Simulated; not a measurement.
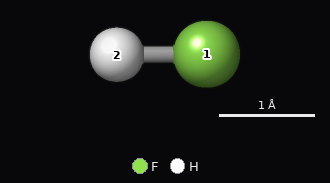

Fig. 1: The structure as given in the input (ball-and-stick view, seen at a tilt; atoms are numbered from 1 in the order of the input). Bond lengths as drawn: F–H 0.95 Å.

Geometry relaxation, with input and output: HF

System: HF.
Method: RKS PBE0-D4/def2-TZVP.

Figures and captions count atoms from 1; the log counts them from 0 in places.

The input
```yaml
crystal:
  periodic: [false, false, false]
  atoms:
    - {symbol: F, position_ang: [0.024154, 1.053693, -2.271024]}
    - {symbol: H, position_ang: [0.616245, 0.649023, -1.654318]}
basis:
  gaussian: {orbitals: def2-TZVP}
hamiltonian: {xc: pbe0, dispersion: d4}
relax: {f_tol: 0.005, max_steps: 200}
```

Launched with:
```bash
dft run in.yaml --threads 4 --pin off --events-out ev --progress --plain --max-ram 9574MiB
```

Log
```
Functional definition: PBE0
  name "PBE0"
  cite "Adamo & Barone, J. Chem. Phys. 110, 6158 (1999) doi:10.1063/1.478522"
  cite "Perdew, Burke & Ernzerhof, Phys. Rev. Lett. 77, 3865 (1996) doi:10.1103/PhysRevLett.77.3865"
  parent pbe
  parameter a = 0.25
  parameter kappa = 0.804
  parameter beta = 0.06672455060314922
  exchange = (1 - a)*pbe_x(kappa = kappa, mu = beta*pi^2/3) + a*exact_x
  correlation = pbe_c(beta = beta)
200 factors; their error is unknown
mean field evaluation 1: about -2730.3986 eV, gradient 3.1e1 eV
mean field evaluation 2: about -2729.0386 eV, gradient 4.6e1 eV
mean field evaluation 4: about -2731.7700 eV, gradient 1.4e-1 eV
mean field evaluation 8: about -2731.7827 eV, gradient 1.1e-2 eV
mean field -2731.78268223 eV, -100.3911619030 hartree, gradient 6.8e-6 eV, S^2 0.000000; 0 other end points of the search recorded, 0 dependent functions left out
the calculation of the forces begins
reference -2731.78269103 eV, -100.3911622265 hartree; 5, 5 occupied and 32, 32 virtual orbitals, 200 factors
relax step   1: F+E_penalty+E_count = -2731.78420397 eV  Δ(F+E_penalty+E_count) = +0.000e0 eV  max|allowed force component| = 9.312e-1 eV/Å  Δτ_max = 0.0000 Å  (21 SCF iters, accepted)
these checks for a lower state are left out or cut short: starts, cluster_reference, orbital_swaps, neighbouring_geometries, increment
200 factors; their error is unknown
mean field evaluation 16: about -2731.7881 eV, gradient 4.6e-3 eV
mean field -2731.80075611 eV, -100.3918261059 hartree, gradient 2.5e-5 eV, S^2 0.000000; 0 other end points of the search recorded, 0 dependent functions left out
the calculation of the forces begins
reference -2731.80076463 eV, -100.3918264191 hartree; 5, 5 occupied and 32, 32 virtual orbitals, 200 factors
relax step   2: F+E_penalty+E_count = -2731.80227124 eV  Δ(F+E_penalty+E_count) = -1.807e-2 eV  max|allowed force component| = 2.175e-1 eV/Å  Δτ_max = 0.0101 Å  (24 SCF iters, accepted)
these checks for a lower state are left out or cut short: starts, cluster_reference, orbital_swaps, neighbouring_geometries, increment
200 factors; their error is unknown
mean field -2731.80169555 eV, -100.3918606298 hartree, gradient 2.5e-5 eV, S^2 0.000000; 0 other end points of the search recorded, 0 dependent functions left out
the calculation of the forces begins
reference -2731.80170398 eV, -100.3918609396 hartree; 5, 5 occupied and 32, 32 virtual orbitals, 200 factors
relax step   3: F+E_penalty+E_count = -2731.80320872 eV  Δ(F+E_penalty+E_count) = -9.375e-4 eV  max|allowed force component| = 1.533e-2 eV/Å  Δτ_max = 0.0030 Å  (25 SCF iters, accepted)
these checks for a lower state are left out or cut short: starts, cluster_reference, orbital_swaps, neighbouring_geometries, increment
200 factors; their error is unknown
mean field evaluation 32: about -2731.7890 eV, gradient 2.0e-5 eV
mean field -2731.80169960 eV, -100.3918607787 hartree, gradient 2.5e-5 eV, S^2 0.000000; 0 other end points of the search recorded, 0 dependent functions left out
the calculation of the forces begins
reference -2731.80170804 eV, -100.3918610888 hartree; 5, 5 occupied and 32, 32 virtual orbitals, 200 factors
relax step   4: F+E_penalty+E_count = -2731.80321293 eV  Δ(F+E_penalty+E_count) = -4.213e-6 eV  max|allowed force component| = 4.132e-3 eV/Å  Δτ_max = 0.0002 Å  (25 SCF iters, accepted)
```

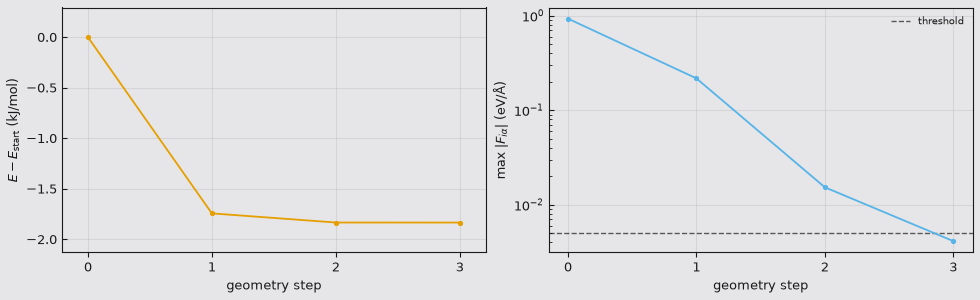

Fig. 2: Progress of the relaxation, step by step (the first geometry is step 0 here and step 1 in the log). After 3 geometry steps the energy has fallen by 1.83 kJ/mol. The largest force component goes from 0.93 to 0.0041 eV/Å. The largest moves after the best rigid fit, 0.013 Å, are those of F1 and H2. Largest moves by element: H 0.013 Å, F 0.013 Å. Among the contacts that change: F1–H2 0.946 → 0.920 Å. (Atoms are counted from 1 in the order of the input.)

```
200 factors; their error is unknown
mean field -2731.80169960 eV, -100.3918607787 hartree, gradient 2.5e-5 eV, S^2 0.000000; 1 other end points of the search recorded, 0 dependent functions left out
the calculation of the forces begins
reference -2731.80170804 eV, -100.3918610888 hartree; 5, 5 occupied and 32, 32 virtual orbitals, 200 factors
Total energy: -2731.80322137 eV, -100.3919167026 hartree
Atom 0 at     0.032199     1.048194    -2.262644 Å, force     0.003967    -0.002711     0.004132 eV/Å
Atom 1 at     0.608200     0.654522    -1.662698 Å, force    -0.003967     0.002711    -0.004132 eV/Å
Dipole moment:     0.250930    -0.171500     0.261361 e Å
```

Trajectory as extended XYZ (Å, eV, eV/Å), 4 frames, from step=1 to step=4
```
2
Properties=species:S:1:pos:R:3:forces:R:3 step=1 energy=-2731.78420
F     0.0242    1.0537   -2.2710    0.8940  -0.6110   0.9312
H     0.6162    0.6490   -1.6543   -0.8940   0.6110  -0.9312
2
Properties=species:S:1:pos:R:3:forces:R:3 step=2 energy=-2731.80227
F     0.0305    1.0494   -2.2644    0.2089  -0.1427   0.2175
H     0.6099    0.6533   -1.6609   -0.2089   0.1427  -0.2175
2
Properties=species:S:1:pos:R:3:forces:R:3 step=3 energy=-2731.80321
F     0.0324    1.0481   -2.2625   -0.0147   0.0101  -0.0153
H     0.6080    0.6546   -1.6629    0.0147  -0.0101   0.0153
2
Properties=species:S:1:pos:R:3:forces:R:3 step=4 energy=-2731.80321
F     0.0322    1.0482   -2.2626    0.0040  -0.0027   0.0041
H     0.6082    0.6545   -1.6627   -0.0040   0.0027  -0.0041
```

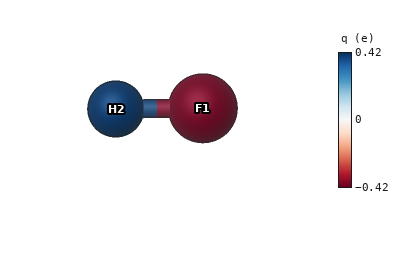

Fig. 3: Mulliken charges, as the colour of each atom (ball-and-stick view, seen on its broad side; atoms are numbered from 1 in the order of the input; Mulliken charges depend strongly on the basis). By element: F −0.40 and H +0.40 e.

Results in brief

| quantity | value |
| --- | --- |
| outcome | converged |
| total energy | −2731.8032 eV |
| mean-field energy | −2731.8017 eV |
| dispersion energy | −0.0015 eV |
| SCF solution under orbital rotations | stable |
| largest force (length of the vector) at the end | 0.006 eV/Å |
| dipole moment | 1.93 D |
| hardware | 4 threads of Arm Neoverse V1, 23 GiB of memory available, shared host |
| peak memory | 0.43 GiB |

Timing: the PBE0-D4/def2-TZVP relaxation behind this (2 atoms in its input) took 0.5 s of wall time on 4 threads of Arm Neoverse V1. The machine was shared, so the time is rough. The program was a development build.
